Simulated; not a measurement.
# Cost against accuracy in the optics of Pr3AlP (model structure)

Settings are changed, step by step, from a base run on Pr3AlP (model structure). The cell was made here by substitution or stacking, whether or not such a phase is known. It was built so: All In replaced by Al and N replaced by P in the Pm-3m structure of Pr3InN.

Calculated with an electronic-structure code; DFT, PBE, plane-wave PAW, default files, scalar-relativistic, independent-particle optical response without local fields.

In doubt: a part-filled 4f shell, where there is one, can sit in one of many states, so energies may not be the lowest and differences between runs may mislead; derivatives with an open 4f shell can jump between states (step 2), which bears on forces and vibrations.

## (1) The starting structure

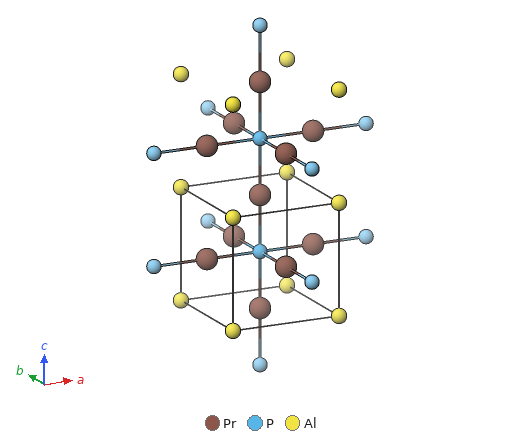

The cell as given, from a free direction (praseodymium brown, phosphorus blue, aluminium yellow). 1×1×2 cells are drawn. Some periodic images of atoms are drawn too.

## (2) Relaxation

The structure was built or cut out here, so it is relaxed before any spectrum is computed.

This step: DFT, PBE, plane-wave PAW, default files, scalar-relativistic, relaxation.

The input, input.yaml:

```yaml
crystal:
  lattice:
    - [5.09177281, 0.0, 0.0]
    - [0.0, 5.09177281, 0.0]
    - [0.0, 0.0, 5.09177281]
  atoms:
    - { symbol: Pr, position: [0.5, 0.0, 0.5], spin: 2.0 }
    - { symbol: Pr, position: [0.0, 0.5, 0.5], spin: 2.0 }
    - { symbol: Pr, position: [0.5, 0.5, 0.0], spin: 2.0 }
    - { symbol: P, position: [0.5, 0.5, 0.5] }
    - { symbol: Al, position: [0.0, 0.0, 0.0] }
magnetization:
  spin_polarized: true
kpoints:
  mp_grid: { grid: [5, 5, 5] }
scf:
  occupations: { method: fermi_dirac, width: 0.05 }
hamiltonian:
  xc: pbe
  pseudopotentials: { kind: paw }
output:
  forces: true
  stress: true
relax:
  f_tol: 0.02
  max_steps: 50
  cell: {}
```

Started as:

```bash
$ dft run input.yaml --threads 2 --pin off --max-ram 5120MiB --backend cpu --events-out ev --progress --plain --runs-dir out
```

Numbers of over 12 decimals in the logs are rounded to 6 here.

The log of the run:

```text
Warning: where an SCF of this run starts from atoms to list the orders of its open shells, Pr (sites 0, 1, 2, from 0) starts with 2.02 μB on its 4f shell, in the place of the 2.00 μB that the deck gives it: an open f shell starts with all that it can hold by Hund's first rule. To start from spheres of the given moment, type scf.initial_density.shell_occupations: []
[...]
cell:  # Å, volume = 161.5765 Å³
    - [5.446608, 0, 0]
    - [0, 5.446608, 0]
    - [0, 0, 5.446608]
  atoms:
    - { symbol: Pr, position: [0.5, 0, 0.5] }
    - { symbol: Pr, position: [0, 0.5, 0.5] }
    - { symbol: Pr, position: [0.5, 0.5, 0] }
    - { symbol: P, position: [0.5, 0.5, 0.5] }
    - { symbol: Al, position: [0, 0, 0] }
[key lines of the parts left out:]
SCF converged after 8 iterations
Magnetization: 7.1684 μB (27.0842 up, 19.9158 down)
Free energy (F): -22099.025827 eV
Fermi energy:    8.662790 eV
P = ⅓ Tr σ = 0.0085 GPa (0.085 kbar)
```

Run time: 47 s. Hardware: 2 threads of Arm Neoverse V1, shared host; peak memory 0.53 GiB; 89 s of CPU time.

The steps of the relaxation:

| step | energy less that of the first step (eV) | largest force component (eV/Å) | pressure (GPa) | volume (Å³) |
| --- | --- | --- | --- | --- |
| 1 | 0.0000 | 0.0000 | 10.75 | 132.01 |
| 2 | -0.7910 | 0.0000 | 2.46 | 152.27 |
| 3 | -0.8514 | 0.0000 | 0.36 | 159.54 |
| 4 | -0.8526 | 0.0000 | 0.02 | 160.88 |
| 5* | -0.8738 | 0.0000 | 0.18 | 160.88 |
| 6 | -0.8741 | 0.0000 | 0.01 | 161.58 |
| 7* | -0.8743 | 0.0000 | 0.01 | 161.58 |

Relaxation steps marked * repeat the geometry before them on a plane-wave basis chosen anew for their cell, so energy and pressure can jump there.

Forces are held to the 48 operations that the run works with; a distortion that breaks them can't arise in this run.

```csv
"conventional cell, symmetrised",before,after,change
a (Å),5.092,5.447,+7.0 %
b (Å),5.092,5.447,+7.0 %
c (Å),5.092,5.447,+7.0 %
volume (Å³/atom),26.40,32.32,+22.4 %
```

The relaxed structure:

```xyz
5
Lattice="5.4466 0.0000 0.0000 0.0000 5.4466 0.0000 0.0000 0.0000 5.4466" Properties=species:S:1:pos:R:3 pbc="T T T"
Pr    2.7233    0.0000    2.7233
Pr    0.0000    2.7233    2.7233
Pr    2.7233    2.7233    0.0000
P     2.7233    2.7233    2.7233
Al    0.0000    0.0000    0.0000
```

The relaxation ends with a pressure of 0.01 GPa.

## (3) Spectrum

The spectrum is a sum over vertical transitions between filled and empty bands at the fixed density, so many empty bands are needed.

This step: DFT, PBE, plane-wave PAW, default files, scalar-relativistic, independent-particle optical response without local fields.

The input, input.yaml:

```yaml
crystal:
  lattice:
    - [5.4466078221, 0.0, 0.0]
    - [0.0, 5.4466078221, 0.0]
    - [0.0, 0.0, 5.4466078221]
  atoms:
    - { symbol: Pr, position: [0.5, 0.0, 0.5], spin: 2.0 }
    - { symbol: Pr, position: [0.0, 0.5, 0.5], spin: 2.0 }
    - { symbol: Pr, position: [0.5, 0.5, 0.0], spin: 2.0 }
    - { symbol: P, position: [0.5, 0.5, 0.5] }
    - { symbol: Al, position: [0.0, 0.0, 0.0] }
magnetization:
  spin_polarized: true
kpoints:
  mp_grid: { grid: [6, 6, 6] }
scf:
  occupations: { method: fermi_dirac, width: 0.1 }
hamiltonian:
  xc: pbe
  pseudopotentials: { kind: paw }
output:
  optics:
    e_range: [0, 30]
    de: 0.05
    sigma: 0.1
    drude_damping: 0.03
    nscf_kmesh: { grid: [6, 6, 6] }
    bands: auto
```

The log of the run:

```text
[...]
Crystal: 5 atoms, lattice volume = 161.577 Å³
Basis set: ecut = 420 eV, 3119 PW (Γ)
Bands: 49, of which v1, the nominal top of the filled ones, is band 24 counted from 1 (23 counted from 0)
[...]
k-points: 20 of 216
[...]
SCF 1 converged in 17 iterations: F = -22099.269090 eV  dr2 = 4.07e-14
[...]
k-points: 24 of 216
[...]
SCF 2 converged in 7 iterations: F = -22099.307913 eV  dr2 = 2.23e-8
[...]
SCF 3 converged in 6 iterations: F = -22099.307913 eV  dr2 = 3.73e-12
[...]
k-points: 40 of 216
[...]
SCF converged after 6 iterations
[...]
Magnetization: 7.1322 μB (27.0661 up, 19.9339 down)
[...]
Free energy (F): -22099.307913 eV
[...]
Fermi energy:    8.693178 eV
[...]
(head of the table of spectra)
# intraband_term = drude
# n_periodic_directions = 3
# eps1_interband_at_0(xx yy zz xy xz yz) = 239.255289 239.255289 239.255289 -0.000000 0.000000 0.000000
# eps1_interband_at_0_completed(xx yy zz) = 239.272263 239.272263 239.272263
# k_sum = mesh_cells
# eps2_relative_error = 0.0019
# drude_weight_relative_error = 0.0083
# eps1_interband_at_0_relative_error = 0.0063
# f_sum_interband_n_eff(xx yy zz) = 40.420844 40.420844 40.420844
# f_sum_interband_n_eff_momentum_only(xx yy zz) = 55.898333 55.898333 55.898333
# fermi_ev = 8.693098
# fermi_mp_grid = 6 6 6
# fermi_mp_shift = 0 0 0
# occupation_method = fermi_dirac
# smearing_width_ev = 1e-1
# drude_damping_ev = 3e-2
# drude_plasma_energy_squared_ev2(xx yy zz xy xz yz) = 3.047893 3.047893 3.047893 0.000000 0.000000 0.000000
# drude_plasma_energy_ev(xx yy zz) = 1.745822 1.745822 1.745822
# f_sum_intraband_n_eff(xx yy zz) = 0.357161 0.357161 0.357161
# f_sum_n_eff(xx yy zz) = 40.778005 40.778005 40.778005 of n_electrons = 47.000000
```

Run time: 11 min. Hardware: 2 threads; peak memory 2.9 GiB; 20 min of CPU time.

Read-outs, printed or worked out from the files:

- magnetization: 7.132 μB
- absolute magnetization: 7.367 μB
- site moments: 2.123, 2.123, 2.123, -0.05415, -0.05564 μB
- main peak of the optical conductivity above 1 eV, first axis: 20.70 eV
- centre of weight of the strongest loss peak in the window: 26.03 eV
- Drude plasma energy, first axis: 1.746 eV
- bands summed: 137
- spectra valid up to: 31.87 eV
- program's estimate of the k-sum error in Im epsilon: 0.19 %
- electrons in the f-sum: 40.78

The Im ε, any direction by photon energy; read off at these points:

```csv
photon energy (eV),"Im ε, any direction"
2.0,12.7
2.5,13.9
4.0,6.76
6.0,2.24
8.0,2.22
10.0,0.990
12.0,0.544
14.0,0.469
16.0,0.184
18.0,1.10
20.0,1.08
22.0,0.989
24.0,0.800
26.0,0.407
28.0,0.227
```

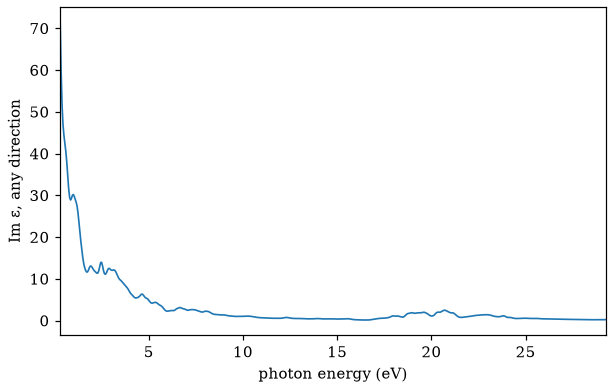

Im ε, any direction against photon energy.

The Im ε, any direction has a distinct peak at 2.5 eV. 

## (4) A changed input

In this try the input is made faulty on purpose, to show what that does.

Edit input.yaml of step 3 so:

```diff
@@ -17,2 +17,3 @@
   occupations: { method: fermi_dirac, width: 0.1 }
+  max_iter: 80
 hamiltonian:
@@ -20,2 +21,3 @@
   pseudopotentials: { kind: paw }
+  hubbard: { sites: [{ species: Pr, l: f, u_eff: 20.0 }] }
 output:
```

The log of the run:

```text
Pr: projections on atomic orbitals take those of the free atom [Kr 4d10] 4f3 5s2 5p6 5d0 6s2, of charge +0.00 (hamiltonian.pseudopotentials.projection_atoms); the dataset's partial waves leave at most 1.4e-3 of an orbital's norm unspanned inside its sphere
P: projections on atomic orbitals take those of the free atom [Ne] 3s2 3p3, of charge +0.00 (hamiltonian.pseudopotentials.projection_atoms); the dataset's partial waves leave at most 1.0e-7 of an orbital's norm unspanned inside its sphere
Al: projections on atomic orbitals take those of the free atom [Ne] 3s2 3p1, of charge +0.00 (hamiltonian.pseudopotentials.projection_atoms); the dataset's partial waves leave at most 3.3e-8 of an orbital's norm unspanned inside its sphere
band count auto-derived: 49 (N_el = 47.0; filled up to band 24; 32 by the electrons, moments and atoms)
Engine: dft, aarch64-unknown-linux-gnu
Pseudopotentials: kind: paw
Pseudopotential: Pr, paw, valence charge 13, recommended cutoff 420 eV (normal), Pr.paw
Pseudopotential: P, paw, valence charge 5, recommended cutoff 420 eV (normal), P.paw
Pseudopotential: Al, paw, valence charge 3, recommended cutoff 420 eV (normal), Al.paw
Functional definition: PBE
  parameter kappa = 0.804
  parameter beta = 0.066725
  exchange = pbe_x(kappa = kappa, mu = beta*pi^2/3)
  correlation = pbe_c(beta = beta)
Crystal: 5 atoms, lattice volume = 161.577 Å³
Basis set: ecut = 420 eV, 3119 PW (Γ)
Bands: 51, of which v1, the nominal top of the filled ones, is band 24 counted from 1 (23 counted from 0)
Symmetry: 48 space group operations
Space group: Pm-3m (ITA 221), of the structure as read, at distance tolerance 5.4e-5 Å
Magnetic group: BNS 221.92 (UNI 1594), of the structure as read, at distance tolerance 5.4e-5 Å
k-points: 20 of 216
Non-local potential: Pr, projectors of the file, l = 0: 3, l = 1: 2, l = 2: 2, l = 3: 3
Non-local potential: P, projectors of the file, l = 0: 2, l = 1: 2, l = 2: 2
Non-local potential: Al, projectors of the file, l = 0: 2, l = 1: 2, l = 2: 1
PAW form: soft (Blöchl's): semilocal exchange-correlation on the pseudo side does not see the compensation charge
PAW one-centre angular grid: Pr, 590 points (default); XC on 64 Gauss nodes
PAW one-centre angular grid: P, 110 points (default); XC on 64 Gauss nodes
PAW one-centre angular grid: Al, 110 points (default); XC on 64 Gauss nodes
Initial density: superposition of atomic densities (chi_scale 0.1, normalization cell, long waves kept (reshape's long-wave potential 0.00 eV rms))
Initial wavefunctions: pseudopotential atomic-orbital guess
Functional: x = pbe(κ = 0.804, μ = 0.219515), c = pbe(β = 0.066725)
SCF iter   1: F=—  HF=-22095.731310 eV  |F-HF|=—  |Δ(HF+E_count)|=         —  Δρ=3.22e-2 (↑2.50e-2 ↓3.22e-2)  dr2=2.77e0  dr2_m=1.01e0  M=6.224 μB ∫|m|=6.283 μB  β_m=0.30  ethr=3.10e-3  ⟨swp⟩=7.5  Hψ=9100  notcnv=0  defer=346
[...]
Symmetry: 2 space group operations
k-points: 112 of 216
Initial density: handed on by an earlier stage of this run
SCF iter   1: F=—  HF=-22096.119510 eV  |F-HF|=—  |Δ(HF+E_count)|=         —  Δρ=2.86e-2 (↑2.86e-2 ↓6.21e-4)  dr2=2.16e-1  dr2_m=3.08e-1  M=6.241 μB ∫|m|=6.464 μB  ethr=2.13e-6  ⟨swp⟩=11.7  Hψ=74683  notcnv=0  defer=2475
preconditioner: auto → Kerker (q_TF=auto, 2.221 Å⁻¹)  [metal: Δε(μ)=0.079 eV  Ē_g=12.684 eV  σ=0.100 eV  W_gap=0.20  n_scr=26 (ndim 8)  ℏωp=14.0 eV  f_vac=0.000  D(μ)=2.54/eV (n_scr^D=18)]
spin=Collinear: Kerker preconditioning applied to the charge; magnetization (m = ρ↑ − ρ↓) channel mixes plain (no charge-response kernel on spin).
SCF iter   2: F=—  HF=-22096.152596 eV  |F-HF|=—  |Δ(HF+E_count)|=   3.31e-2  Δρ=1.79e-3 (↑1.03e-3 ↓1.79e-3)  dr2=1.13e-2  dr2_m=9.96e-4  M=6.235 μB ∫|m|=6.443 μB  β_m=0.30  ethr=2.13e-6  ⟨swp⟩=13.3  Hψ=86799  notcnv=0  defer=846
SCF iter   3: F=—  HF=-22096.151823 eV  |F-HF|=—  |Δ(HF+E_count)|=   7.74e-4  Δρ=1.31e-3 (↑7.10e-4 ↓1.31e-3)  dr2=5.92e-3  dr2_m=5.51e-4  M=6.231 μB ∫|m|=6.438 μB  β_m=0.65  ethr=2.13e-6  ⟨swp⟩=3.1  Hψ=20465  notcnv=0  defer=612
SCF iter   4: F=—  HF=-22096.151225 eV  |F-HF|=—  |Δ(HF+E_count)|=   5.98e-4  Δρ=1.39e-4 (↑8.14e-5 ↓1.39e-4)  dr2=1.08e-4  dr2_m=9.08e-6  M=6.220 μB ∫|m|=6.422 μB  β_m=0.77  ethr=2.13e-6  ⟨swp⟩=3.1  Hψ=19046  notcnv=0  defer=1246
[...]
SCF iter  27: F=—  HF=-22096.148301 eV  |F-HF|=—  |Δ(HF+E_count)|=   3.31e-6  Δρ=8.92e-6 (↑8.92e-6 ↓2.06e-6)  dr2=1.14e-7  dr2_m=2.91e-8  M=6.217 μB ∫|m|=6.415 μB  β_m=1.00  ethr=1.77e-11  ⟨swp⟩=6.1  Hψ=31950  notcnv=0  defer=2915
SCF iter  28: F=—  HF=-22096.081385 eV  |F-HF|=—  |Δ(HF+E_count)|=         —  Δρ=1.14e-2 (↑1.14e-2 ↓6.85e-5)  dr2=3.14e-2  dr2_m=4.79e-2  M=6.217 μB ∫|m|=6.413 μB  β_m=1.00  ethr=1.77e-11  ⟨swp⟩=12.7  Hψ=65954  notcnv=0  defer=3062
Mixer restart at iter 28: flushing history
SCF iter  29: F=—  HF=-22096.145378 eV  |F-HF|=—  |Δ(HF+E_count)|=   6.40e-2  Δρ=8.83e-4 (↑8.83e-4 ↓2.26e-4)  dr2=3.08e-4  dr2_m=3.01e-4  M=6.218 μB ∫|m|=6.415 μB  β_m=1.00  ethr=1.77e-11  ⟨swp⟩=12.6  Hψ=55950  notcnv=0  defer=3101
SCF iter  30: F=—  HF=-22096.146219 eV  |F-HF|=—  |Δ(HF+E_count)|=   8.40e-4  Δρ=1.44e-4 (↑1.44e-4 ↓4.01e-5)  dr2=1.10e-5  dr2_m=8.61e-6  M=6.218 μB ∫|m|=6.416 μB  β_m=1.00  ethr=1.77e-11  ⟨swp⟩=9.3  Hψ=43475  notcnv=0  defer=3117
SCF iter  31: F=—  HF=-22096.146255 eV  |F-HF|=—  |Δ(HF+E_count)|=   3.60e-5  Δρ=2.10e-5 (↑2.10e-5 ↓7.28e-6)  dr2=6.36e-7  dr2_m=1.88e-7  M=6.218 μB ∫|m|=6.417 μB  β_m=1.00  ethr=1.77e-11  ⟨swp⟩=7.8  Hψ=35685  notcnv=0  defer=3121
SCF iter  32: F=—  HF=-22096.085257 eV  |F-HF|=—  |Δ(HF+E_count)|=         —  Δρ=9.75e-3 (↑9.75e-3 ↓3.75e-5)  dr2=1.98e-2  dr2_m=3.50e-2  M=6.218 μB ∫|m|=6.415 μB  β_m=1.00  ethr=1.77e-11  ⟨swp⟩=11.7  Hψ=61838  notcnv=0  defer=3136
Mixer restart at iter 32: flushing history
SCF iter  33: F=—  HF=-22096.147999 eV  |F-HF|=—  |Δ(HF+E_count)|=   6.27e-2  Δρ=7.83e-4 (↑7.83e-4 ↓1.52e-4)  dr2=2.52e-4  dr2_m=1.73e-4  M=6.218 μB ∫|m|=6.416 μB  β_m=1.00  ethr=1.77e-11  ⟨swp⟩=12.0  Hψ=53760  notcnv=0  defer=3166
SCF iter  34: F=—  HF=-22096.148681 eV  |F-HF|=—  |Δ(HF+E_count)|=   6.82e-4  Δρ=6.22e-5 (↑6.22e-5 ↓3.25e-5)  dr2=4.66e-6  dr2_m=8.09e-7  M=6.217 μB ∫|m|=6.416 μB  β_m=1.00  ethr=1.77e-11  ⟨swp⟩=9.1  Hψ=42137  notcnv=0  defer=3167
Error: SIGTERM received: cancelled by the caller after 34 completed SCF iterations
```

The job ended after 9.8 min (2 threads; peak memory 1.6 GiB).

Reading the cycles: dr2 is the Hartree energy of the density residual (eV), the measure of convergence; HF is the Harris–Foulkes estimate of the energy, which meets the free energy F at convergence.

The run was cut off at its time limit.

The program's message: “Error: SIGTERM received: cancelled by the caller after 34 completed SCF iterations”

The fault put into the input: an enormous or negative U (hamiltonian.hubbard).

The cure is to go back to the base run's input.

(Part 1 of 2 ends here.)

[Logs are printed without paths, hosts, clocks, repeated set-up lines and the standing remarks that a program may print on its own settings, such as how far it seeks lower states.]

[Hosts, paths, dates, database ids (printed as entryN), source tags and the programs' standing remarks are cut or masked in the printed files.]
